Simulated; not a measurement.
# Capture of an electron: V_Cl in SrCl₂

A Cl vacancy (V_Cl) in SrCl₂ (Fm3̄m), in a supercell of 135 atoms. It takes up an electron and goes from charge +1 to 0, without light: the energy goes into the lattice (LDA curves).

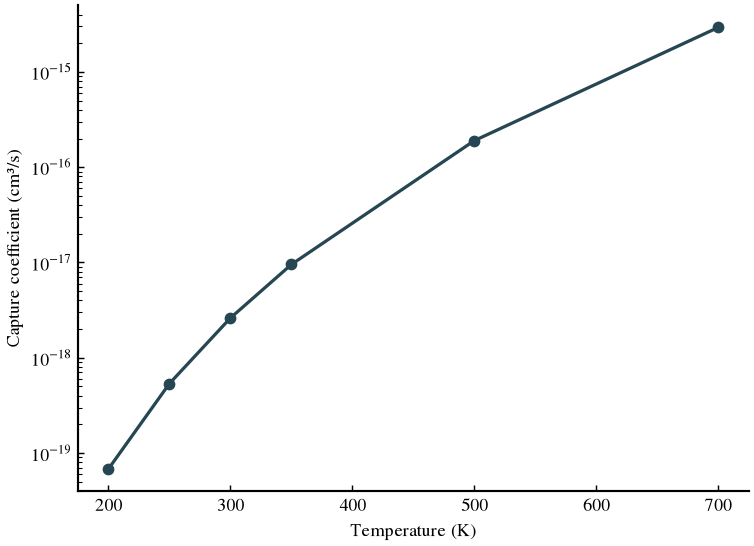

At 300 K the coefficient is 2.6 × 10⁻¹⁸ cm³/s. With 1 × 10¹⁷ such defects per cm³ a free electron would last about 3.8 s if nothing else caught it; capture with light isn't counted. From 200 to 700 K it changes by a factor of 43000, upwards, as is usual for capture by vibrations. Only one effective coordinate of the defect is counted, no long-range polar vibration of the host. In LDA each capture sets 0.74 eV free, which goes into vibrations; as the gap is too small there, the true figure may well be larger. Such rates depend exponentially on the curves, so errors of a power of ten or more are common, and a semilocal functional misplaces the level.

Values given without a source come from calculations.

Measured cost of this study's runs, whether or not they are used above, all on 4 threads of Arm Neoverse V2, shared host:

| run | level | formula | atoms | charge | k-mesh | cutoff | runs | wall time |
| --- | --- | --- | --- | --- | --- | --- | --- | --- |
| SCF | LDA | SrCl2 | 3 | 0 | 7×7×7 | 420 eV | 1 | 0.65 s |
| SCF | LDA | SrCl2 | 135 | 0 | 1×1×1 | 420 eV | 2 | 55 s to 2.1 min each |
| relaxation of atoms | LDA | SrCl2 | 135 | 0 | 1×1×1 | 420 eV | 2 | 80 s to 3.8 min each |
| relaxation of atoms | LDA | Sr45Cl89 | 134 | +1 | 1×1×1 | 420 eV | 1 | 5 min |
| relaxation of atoms | LDA, spin-polarised | Sr45Cl89 | 134 | 0 | 1×1×1 | 420 eV | 1 | 8.4 min |
| relaxation of atoms | LDA | SrCl2 | 3 in the unit cell | 0 | 1×1×1 | 420 eV | 1 | 2.8 min |
| SCF | LDA | Sr45Cl89 | 134 | +1 | 1×1×1 | 420 eV | 1 | 2 min |
| SCF | LDA, spin-polarised | Sr45Cl89 | 134 | 0 | 1×1×1 | 420 eV to 820 eV | 2 | 4.2 to 15 min each |
| SCF and fields at the nuclei | LDA, spin-polarised | Sr45Cl89 | 134 | 0 | 1×1×1 | 420 eV | 1 | 4.5 min |
| SCF and bands | LDA | SrCl2 | 3 | 0 | 7×7×7 | 420 eV | 2 | 1.1 s each |
| SCF, from a saved state | LDA | Sr45Cl89 | 134 | +1 | 1×1×1 | 420 eV | 9 | 41 to 92 s each |
| SCF, from a saved state | LDA, spin-polarised | Sr45Cl89 | 134 | 0 | 1×1×1 | 420 eV to 820 eV | 13 | 78 s to 18 min each |
| SCF and states at listed k-points, from a saved state | LDA | SrCl2 | 3 | 0 | 7×7×7 | 420 eV | 1 | 0.53 s |
| capture-carriers (post-processing) | LDA | Sr45Cl89 | 134 | 0 | – | – | 1 | 0.71 s |

Each time is that of one step. Some steps read the files of earlier runs, which need not all be listed here.
